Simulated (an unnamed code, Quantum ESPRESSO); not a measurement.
# ScS (Fm-3m): electron–phonon coupling with Quantum ESPRESSO

What λ does ph.x give for ScS (Fm-3m), and how does it hang on the broadening?

Main program and level: the unnamed code and Quantum ESPRESSO 7.5; DFT PBEsol, scalar-relativistic, plane waves, PAW, in the first sound run; inputs show where later runs differ.

## (1) Starting point

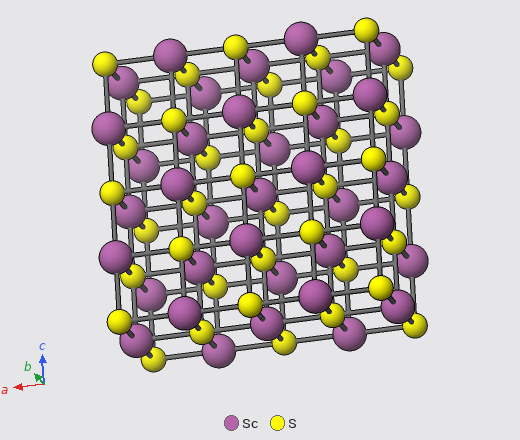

The starting structure, seen from a free direction (scandium purple, sulfur yellow). 2×1×2 cells are drawn. This picture shows the conventional cell, with its axes. Some periodic images of atoms are drawn too.

## (2) Relaxing cell and atoms

The structure is brought to rest under this functional.

The input, input.yaml:

```yaml
crystal:
  lattice:
    - [0.0, 2.583, 2.583]
    - [2.583, 0.0, 2.583]
    - [2.583, 2.583, 0.0]
  atoms:
    - { symbol: Sc, position: [0.5, 0.5, 0.5] }
    - { symbol: S, position: [0.0, 0.0, 0.0] }
kpoints:
  mp_grid: { grid: [10, 10, 10] }
hamiltonian:
  xc: pbesol
scf:
  occupations: { method: gaussian, width: 0.1 }
output:
  forces: true
  stress: true
  eigenvalues: true
relax:
  adjacent_minimum: "off"
  f_tol: 0.005
  max_steps: 80
  cell: { stress_tol: 0.05 }
```

Started as:

```console
dft run input.yaml --threads 4 --pin off --max-ram 8192MiB --backend cpu --events-out ev --progress --plain --runs-dir out
```

Numbers of over 12 decimals in the logs are rounded to 6 here.

The log of the run:

```text
[the first part of the log is left out]
  E_xc         = -202.639694
  E_vxc        = -220.192296  (∫ρ·V_xc dr)
  E_paw        = -1516.501601  (= ΣΔE_a)
  E_vpaw       = -121.349553  (= ΣTr[D̂ρ^β])
  E_aug_tail   = 0.000013  (compensation charges beyond the density's cutoff)
  E_ewald      = -1208.281542
  E_core_change = 0.190974  (= ΣΔE_core)
  E_smearing   = -0.004228  (= −TS)
  E_closure    = -0.000000  (closes the sum)
  Σ components = -3000.281319   (vs F -3000.281319, Δ=0.00e0)
--- Forces (eV/Å), atoms counted from 1 ---
  atom   1  Sc    -0.00000000     0.00000000     0.00000000
  atom   2  S      0.00000000    -0.00000000     0.00000000
  max |Σ_I F_I| component: 1.82e-28 eV/Å
--- Stress (GPa, compression-positive) ---
       -0.001881      -0.000000      -0.000000
       -0.000000      -0.001881      -0.000000
       -0.000000      -0.000000      -0.001881
  P = ⅓ Tr σ = -0.0019 GPa (-0.019 kbar)
--- Band table (eV; the first three rows and the last of 47) ---
  k-point 0: bands = ["-37.4895", "-16.1956", "-16.1956", "-16.1956", "-3.0921", "9.5842", "9.5842", "9.5842", "12.1765", "12.1765", "12.1765", "12.7033", "12.7033", "15.2111", "21.0921", "22.9352", "22.9352"]
  k-point 1: bands = ["-37.4877", "-16.2168", "-16.1975", "-16.1975", "-2.9750", "8.8784", "9.2250", "9.2250", "12.3605", "12.3605", "12.3856", "13.1854", "13.1854", "15.7579", "20.9818", "22.7297", "22.7297"]
  k-point 2: bands = ["-37.4829", "-16.2716", "-16.2023", "-16.2023", "-2.6500", "7.5339", "8.5660", "8.5660", "12.6874", "12.7925", "12.7925", "14.2888", "14.2888", "16.8284", "20.4492", "21.9231", "21.9231"]
  k-point 46: bands = ["-37.4642", "-16.3299", "-16.2982", "-16.2712", "-1.7175", "6.4797", "7.0084", "7.1738", "12.5841", "13.9792", "14.4205", "14.9204", "15.0224", "18.7712", "20.2937", "20.3282", "21.7541"]
--- Relaxed structure (3 steps of the walk, 3 accepted, 1 SCFs on fresh bases) ---
  F+E_penalty+E_count = -3000.28131918 eV   max|allowed force component| = 9.414e-29 eV/Å   (the final SCF, on the basis selected at the relaxed cell)
  cell:  # Å, volume = 34.0755 Å³
    - [0, 2.573182, 2.573182]
    - [2.573182, 0, 2.573182]
    - [2.573182, 2.573182, 0]
  atoms:
    - { symbol: Sc, position: [0.500000, 0.500000, 0.500000] }
    - { symbol: S, position: [0, 0, 0] }
```

Elapsed: 3.3 s, on 4 threads of Arm Neoverse N1, shared host; peak memory 0.33 GiB.

This run has no spin polarisation although its electron count is odd.

The steps of the relaxation:

| step | energy less that of the first step (eV) | largest force component (eV/Å) | pressure (GPa) | volume (Å³) |
| --- | --- | --- | --- | --- |
| 1 | 0.0000 | 0.0000 | -1.23 | 34.47 |
| 2 | -0.0015 | 0.0000 | 0.12 | 34.04 |
| 3 | -0.0016 | 0.0000 | 0.00 | 34.08 |
| 4 | -0.0015 | 0.0000 | 0.00 | 34.08 |

The log counts 1 steps on a newly chosen plane-wave basis, not all of them marked here; energy and pressure can jump at such steps.

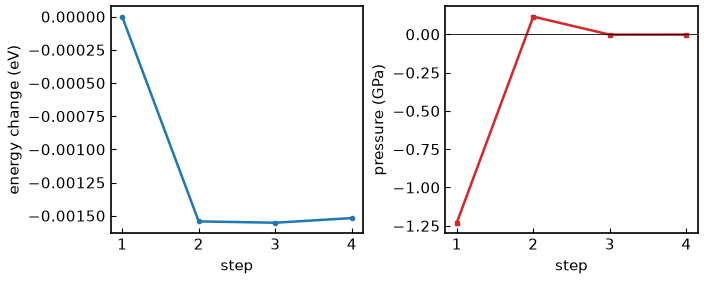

Energy and pressure along the relaxation.

| conventional cell, symmetrised | before | after | change |
| --- | --- | --- | --- |
| a (Å) | 5.166 | 5.146 | -0.4 % |
| b (Å) | 5.166 | 5.146 | -0.4 % |
| c (Å) | 5.166 | 5.146 | -0.4 % |
| volume (Å³/atom) | 17.23 | 17.04 | -1.1 % |

Final coordinates:

```xyz
2
Lattice="0.0000 2.5732 2.5732 2.5732 0.0000 2.5732 2.5732 2.5732 0.0000" Properties=species:S:1:pos:R:3 pbc="T T T"
Sc    2.5732    2.5732    2.5732
S     0.0000    0.0000    0.0000
```

This step gave:

| Item | Value |
| --- | --- |
| pressure | -0.001881 GPa |
| volume per atom | 17.04 Å³ |
| metallic on mesh | yes |
| gap on the k-mesh | 0 eV |

The largest force is now zero by symmetry and the largest stress component 0.0019 GPa.

## (3) Second program, ground state

ph.x needs a tightly converged ground state on the same k mesh; the cell is that of the step before.

This step: DFT PBEsol, scalar-relativistic, plane waves, GBRV ultrasoft pseudopotentials (Quantum ESPRESSO 7.5).

The input, pw.in:

```
&CONTROL
  calculation = 'scf'
  prefix      = 'x'
  outdir      = './tmp'
  pseudo_dir  = './pseudo'
  tprnfor     = .true.
  tstress     = .true.
/
&SYSTEM
  ibrav       = 0
  nat         = 2
  ntyp        = 2
  ecutwfc     = 45.0
  ecutrho     = 360.0
  occupations = 'smearing'
  smearing    = 'fd'
  degauss     = 0.00734986
  nbnd        = 18
/
&ELECTRONS
  conv_thr    = 1.0d-11
  mixing_beta = 0.5
/
ATOMIC_SPECIES
 Sc     44.9559  Sc.upf
 S      32.0600  S.upf
CELL_PARAMETERS angstrom
     0.000000000    2.573182206    2.573182206
     2.573182206    0.000000000    2.573182206
     2.573182206    2.573182206    0.000000000
ATOMIC_POSITIONS crystal
 Sc     0.500000000   0.500000000   0.500000000
 S      0.000000000   0.000000000   0.000000000
K_POINTS automatic
 10 10 10 0 0 0
```

Started as:

```console
OMP_NUM_THREADS=1 mpirun -n 4 pw.x -nk 4 -in pw.in > pw.x.log
```

The log of the run:

```text
Program PWSCF v.7.5

     This program is part of the open-source Quantum ESPRESSO suite
     for quantum simulation of materials; please cite
         "P. Giannozzi et al., J. Phys.:Condens. Matter 21 395502 (2009);
         "P. Giannozzi et al., J. Phys.:Condens. Matter 29 465901 (2017);
         "P. Giannozzi et al., J. Chem. Phys. 152 154105 (2020);
     in publications or presentations arising from this work. More details at

     Message from routine setup:
     using ibrav=0 with symmetry is DISCOURAGED, use correct ibrav instead

     G-vector sticks info
     --------------------
     sticks:   dense  smooth     PW     G-vecs:    dense   smooth      PW
     Sum        1159     583    187                26469     9377    1687

     Using Slab Decomposition

     bravais-lattice index     =            0
     lattice parameter (alat)  =       6.8768  a.u.
     unit-cell volume          =     229.9525 (a.u.)^3
     number of atoms/cell      =            2
     number of atomic types    =            2
     number of electrons       =        17.00
     number of Kohn-Sham states=           18
     kinetic-energy cutoff     =      45.0000  Ry
     charge density cutoff     =     360.0000  Ry
     scf convergence threshold =      1.0E-11
     mixing beta               =       0.5000
     number of iterations used =            8  plain     mixing
     Exchange-correlation= SLA  PW   PSX  PSC
                           (   1   4  10   8   0   0   0)

     celldm(1)=   6.876768  celldm(2)=   0.000000  celldm(3)=   0.000000
     celldm(4)=   0.000000  celldm(5)=   0.000000  celldm(6)=   0.000000

     crystal axes: (cart. coord. in units of alat)
               a(1) = (   0.000000   0.707107   0.707107 )
               a(2) = (   0.707107   0.000000   0.707107 )
               a(3) = (   0.707107   0.707107   0.000000 )

     reciprocal axes: (cart. coord. in units 2 pi/alat)
               b(1) = ( -0.707107  0.707107  0.707107 )
               b(2) = (  0.707107 -0.707107  0.707107 )
               b(3) = (  0.707107  0.707107 -0.707107 )

     PseudoPot. # 1 for Sc read from file:
     ./pseudo/Sc.upf
     Pseudo is Ultrasoft + core correction, Zval = 11.0
     Using radial grid of  849 points,  6 beta functions with:
                l(1) =   0
                l(2) =   0
                l(3) =   1
                l(4) =   1
                l(5) =   2
                l(6) =   2
     Q(r) pseudized with  6 coefficients,  rinner =    1.200   1.200   1.200
                                                       1.200   1.200

     PseudoPot. # 2 for S  read from file:
     ./pseudo/S.upf
     Pseudo is Ultrasoft + core correction, Zval =  6.0
     Using radial grid of  907 points,  6 beta functions with:
                l(1) =   0
                l(2) =   0
                l(3) =   1
                l(4) =   1
                l(5) =   2
                l(6) =   2
     Q(r) pseudized with  8 coefficients,  rinner =    1.300   1.300   1.300
                                                       1.300   1.300

     atomic species   valence    mass     pseudopotential
     Sc               11.00    44.95590     Sc( 1.00)
     S                 6.00    32.06000     S ( 1.00)

     48 Sym. Ops., with inversion, found

   Cartesian axes

     site n.     atom                  positions (alat units)
         1        Sc     tau(   1) = (   0.7071068   0.7071068   0.7071068  )
         2        S      tau(   2) = (   0.0000000   0.0000000   0.0000000  )

     number of k points=    47  Fermi-Dirac smearing, width (Ry)=  0.0073
                       cart. coord. in units 2pi/alat
        k(    1) = (   0.0000000   0.0000000   0.0000000), wk =   0.0020000
        k(    2) = (   0.0707107   0.0707107  -0.0707107), wk =   0.0160000
        k(    3) = (   0.1414214   0.1414214  -0.1414214), wk =   0.0160000
        k(    4) = (   0.2121320   0.2121320  -0.2121320), wk =   0.0160000
        k(    5) = (   0.2828427   0.2828427  -0.2828427), wk =   0.0160000
        k(    6) = (  -0.3535534  -0.3535534   0.3535534), wk =   0.0080000
        k(    7) = (   0.1414214  -0.0000000   0.0000000), wk =   0.0120000
        k(    8) = (   0.2121320   0.0707107  -0.0707107), wk =   0.0480000
        k(    9) = (   0.2828427   0.1414214  -0.1414214), wk =   0.0480000
        k(   10) = (   0.3535534   0.2121320  -0.2121320), wk =   0.0480000
        k(   11) = (  -0.2828427  -0.4242641   0.4242641), wk =   0.0480000
        k(   12) = (  -0.2121320  -0.3535534   0.3535534), wk =   0.0480000
        k(   13) = (  -0.1414214  -0.2828427   0.2828427), wk =   0.0480000
        k(   14) = (  -0.0707107  -0.2121320   0.2121320), wk =   0.0480000
        k(   15) = (   0.0000000  -0.1414214   0.1414214), wk =   0.0240000
        k(   16) = (   0.2828427  -0.0000000   0.0000000), wk =   0.0120000
[...]
k(   40) = (   0.0000000  -0.2828427   0.4242641), wk =   0.0480000
        k(   41) = (  -0.1414214  -0.5656854   0.7071068), wk =   0.0480000
        k(   42) = (  -0.0707107  -0.4949747   0.6363961), wk =   0.0960000
        k(   43) = (   0.0000000  -0.4242641   0.5656854), wk =   0.0480000
        k(   44) = (  -0.7071068   0.1414214   0.0000000), wk =   0.0240000
        k(   45) = (  -0.1414214  -0.4242641   0.7071068), wk =   0.0480000
        k(   46) = (  -0.0707107  -0.3535534   0.6363961), wk =   0.0480000
        k(   47) = (  -0.7071068   0.2828427   0.0000000), wk =   0.0240000

     Dense  grid:    26469 G-vectors     FFT dimensions: (  45,  45,  45)

     Smooth grid:     9377 G-vectors     FFT dimensions: (  30,  30,  30)

     Check: negative core charge=   -0.000001

     Initial potential from superposition of free atoms

     starting charge      16.9977, renormalised to      17.0000
     Starting wfcs are   17 randomized atomic wfcs +    1 random wfcs

     Self-consistent Calculation

     iteration #  1     ecut=    45.00 Ry     beta= 0.50
     Davidson diagonalization with overlap
     ethr =  1.00E-02,  avg # of iterations =  4.9

     Threshold (ethr) on eigenvalues was too large:
     Diagonalizing with lowered threshold

     Davidson diagonalization with overlap
     ethr =  2.38E-04,  avg # of iterations =  2.7

     total energy              =    -118.53801657 Ry
     estimated scf accuracy    <       0.04009095 Ry

     iteration #  2     ecut=    45.00 Ry     beta= 0.50
     Davidson diagonalization with overlap
     ethr =  2.36E-04,  avg # of iterations =  2.0

     total energy              =    -118.54842676 Ry
[...]
estimated scf accuracy    <          6.6E-09 Ry

     iteration #  8     ecut=    45.00 Ry     beta= 0.50
     Davidson diagonalization with overlap
     ethr =  3.89E-11,  avg # of iterations =  2.4

     total energy              =    -118.55024053 Ry
     estimated scf accuracy    <          1.1E-10 Ry

     iteration #  9     ecut=    45.00 Ry     beta= 0.50
     Davidson diagonalization with overlap
     ethr =  6.35E-13,  avg # of iterations =  4.4

     End of self-consistent calculation

          k = 0.0000 0.0000 0.0000 (  1211 PWs)   bands (ev):

   -37.5116 -16.2155 -16.2155 -16.2155  -3.1051   9.5695   9.5695   9.5695
    12.1662  12.1662  12.1662  12.6922  12.6922  15.1961  21.0835  22.9226
    22.9226  22.9226

          k = 0.0707 0.0707-0.0707 (  1203 PWs)   bands (ev):

   -37.5097 -16.2367 -16.2174 -16.2174  -2.9880   8.8644   9.2110   9.2110
    12.3500  12.3500  12.3747  13.1738  13.1738  15.7429  20.9714  22.7177
    22.7177  23.0800

          k = 0.1414 0.1414-0.1414 (  1173 PWs)   bands (ev):

   -37.5049 -16.2913 -16.2221 -16.2221  -2.6629   7.5206   8.5531   8.5531
    12.6760  12.7819  12.7819  14.2764  14.2764  16.8137  20.4371  21.9123
    21.9123  24.0837

          k = 0.2121 0.2121-0.2121 (  1164 PWs)   bands (ev):

   -37.4990 -16.3576 -16.2280 -16.2280  -2.2130   6.2165   7.9766   7.9766
    13.0907  13.3968  13.3968  15.5321  15.5321  16.9240  20.5857  20.5857
    20.7738  24.1258

          k = 0.2828 0.2828-0.2828 (  1173 PWs)   bands (ev):

   -37.4942 -16.4104 -16.2328 -16.2328  -1.7916   5.2604   7.6040   7.6040
    13.7545  14.0351  14.0351  15.8841  16.6601  16.6601  19.2628  19.2628
    22.2667  23.9701

          k =-0.3536-0.3536 0.3536 (  1170 PWs)   bands (ev):

   -37.4924 -16.4303 -16.2346 -16.2346  -1.6109   4.8997   7.4763   7.4763
    14.3398  14.3398  14.6106  14.8157  17.2873  17.2873  18.5240  18.5240
    23.2245  23.9173

          k = 0.1414-0.0000 0.0000 (  1195 PWs)   bands (ev):

   -37.5091 -16.2355 -16.2219 -16.2219  -2.9532   8.5132   9.2717   9.2717
    11.9191  12.7134  12.7134  12.7703  13.4662  16.0349  21.0707  22.4364
    22.4364  23.6274

          k = 0.2121 0.0707-0.0707 (  1177 PWs)   bands (ev):

   -37.5053 -16.2755 -16.2289 -16.2251  -2.7096   7.5909   8.7011   8.8320
    11.9576  12.9452  13.1583  13.5589  14.2515  17.0997  20.7033  21.8716
    21.9498  23.0652

          k = 0.2828 0.1414-0.1414 (  1175 PWs)   bands (ev):

[...]
20.9940  23.2660

          k = 0.3536 0.2121-0.2121 (  1172 PWs)   bands (ev):

[...]
21.3754  23.8994

          k =-0.2828-0.4243 0.4243 (  1170 PWs)   bands (ev):

[...]
22.0503  24.1595

          k =-0.2121-0.3536 0.3536 (  1175 PWs)   bands (ev):

[...]
22.0837  23.5809

          k =-0.1414-0.2828 0.2828 (  1176 PWs)   bands (ev):

[...]
21.2263  23.2482

          k =-0.0707-0.2121 0.2121 (  1183 PWs)   bands (ev):

[...]
21.7503  23.1182

          k = 0.0000-0.1414 0.1414 (  1175 PWs)   bands (ev):

[...]
k = 0.2828-0.0000 0.0000 (  1170 PWs)   bands (ev):

[...]
k = 0.3536 0.0707-0.0707 (  1167 PWs)   bands (ev):

[...]
k = 0.4243 0.1414-0.1414 (  1180 PWs)   bands (ev):

[...]
k =-0.2121-0.4950 0.4950 (  1164 PWs)   bands (ev):

[...]
k =-0.1414-0.4243 0.4243 (  1163 PWs)   bands (ev):

[...]
k =-0.0707-0.3536 0.3536 (  1171 PWs)   bands (ev):

[...]
k = 0.0000-0.2828 0.2828 (  1169 PWs)   bands (ev):

[...]
k = 0.4243 0.0000-0.0000 (  1182 PWs)   bands (ev):

[...]
k = 0.4950 0.0707-0.0707 (  1179 PWs)   bands (ev):

[...]
k =-0.1414-0.5657 0.5657 (  1176 PWs)   bands (ev):

[...]
k =-0.0707-0.4950 0.4950 (  1168 PWs)   bands (ev):

[...]
k =-0.0000-0.4243 0.4243 (  1169 PWs)   bands (ev):

[...]
k = 0.5657-0.0000 0.0000 (  1178 PWs)   bands (ev):

[...]
k =-0.0707-0.6364 0.6364 (  1172 PWs)   bands (ev):

[...]
k = 0.0000-0.5657 0.5657 (  1156 PWs)   bands (ev):

[...]
k =-0.7071 0.0000 0.0000 (  1162 PWs)   bands (ev):

[...]
k = 0.2828 0.1414 0.0000 (  1176 PWs)   bands (ev):

[...]
k = 0.3536 0.2121-0.0707 (  1176 PWs)   bands (ev):

[...]
k =-0.2828-0.4243 0.5657 (  1169 PWs)   bands (ev):

[...]
k =-0.2121-0.3536 0.4950 (  1174 PWs)   bands (ev):

[...]
k = 0.4243 0.1414-0.0000 (  1174 PWs)   bands (ev):

[...]
k =-0.2121-0.4950 0.6364 (  1176 PWs)   bands (ev):

[...]
k =-0.1414-0.4243 0.5657 (  1171 PWs)   bands (ev):

[...]
k =-0.0707-0.3536 0.4950 (  1171 PWs)   bands (ev):

[...]
k = 0.0000-0.2828 0.4243 (  1174 PWs)   bands (ev):

[...]
22.2441  22.7069

          k =-0.1414-0.5657 0.7071 (  1171 PWs)   bands (ev):

[...]
23.3579  23.7747

          k =-0.0707-0.4950 0.6364 (  1172 PWs)   bands (ev):

[...]
23.0337  24.2418

          k = 0.0000-0.4243 0.5657 (  1171 PWs)   bands (ev):

[...]
22.0189  23.5952

          k =-0.7071 0.1414 0.0000 (  1164 PWs)   bands (ev):

   -37.4864 -16.3749 -16.2923 -16.2857  -1.8492   6.1733   7.7424   7.8109
    11.0568  13.9727  14.7232  14.9043  15.2228  16.6674  20.8747  21.2098
    24.3984  25.5160

          k =-0.1414-0.4243 0.7071 (  1175 PWs)   bands (ev):

   -37.4878 -16.3610 -16.3103 -16.2712  -1.7404   6.0949   7.0789   7.4133
    12.6569  14.0446  14.4042  14.8467  15.6067  18.6117  19.4009  20.1069
    22.4663  23.5382

          k =-0.0707-0.3536 0.6364 (  1166 PWs)   bands (ev):

   -37.4869 -16.3507 -16.3243 -16.2785  -1.6989   6.3156   6.7658   7.3163
    13.3477  13.3501  14.7178  14.9196  15.0764  19.2623  19.6404  20.3297
    21.3020  24.0174

          k =-0.7071 0.2828 0.0000 (  1172 PWs)   bands (ev):

   -37.4863 -16.3494 -16.3179 -16.2910  -1.7295   6.4691   6.9973   7.1613
    12.5726  13.9674  14.4087  14.9083  15.0092  18.7577  20.2819  20.3154
    21.7422  24.9731

     the Fermi energy is    12.5364 ev

!    total energy              =    -118.55024053 Ry
     estimated scf accuracy    <          7.5E-12 Ry
     smearing contrib. (-TS)   =      -0.00252277 Ry
     internal energy E=F+TS    =    -118.54771776 Ry

     The total energy is F=E-TS. E is the sum of the following terms:
     one-electron contribution =     -29.45438299 Ry
     hartree contribution      =      21.52172627 Ry
     xc contribution           =     -21.80800570 Ry
     ewald contribution        =     -88.80705534 Ry

     convergence has been achieved in   9 iterations

     Forces acting on atoms (cartesian axes, Ry/au):

     atom    1 type  1   force =    -0.00000000    0.00000000   -0.00000000
     atom    2 type  2   force =     0.00000000    0.00000000   -0.00000000

     Total force =     0.000000     Total SCF correction =     0.000000

     Computing stress (Cartesian axis) and pressure

          total   stress  (Ry/bohr**3)                   (kbar)     P=        0.20
   0.00000135  -0.00000000  -0.00000000            0.20       -0.00       -0.00
  -0.00000000   0.00000135  -0.00000000           -0.00        0.20       -0.00
  -0.00000000  -0.00000000   0.00000135           -0.00       -0.00        0.20

     Writing all to output data dir ./tmp/x.save/ :
     XML data file, charge density, pseudopotentials, collected wavefunctions

   JOB DONE.
```

Numbers from this step:

```
pressure : 0.02 GPa
```

With these potentials, mesh and smearing the cell is at 0.02 GPa.

(Continued in part 2 of 5.)

[Logs are printed without paths, hosts, clocks, repeated set-up lines and the standing remarks that a program may print on its own settings, such as how far it seeks lower states.]

[Hosts, paths, dates, database ids (printed as entryN), source tags and the programs' standing remarks are cut or masked in the printed files.]
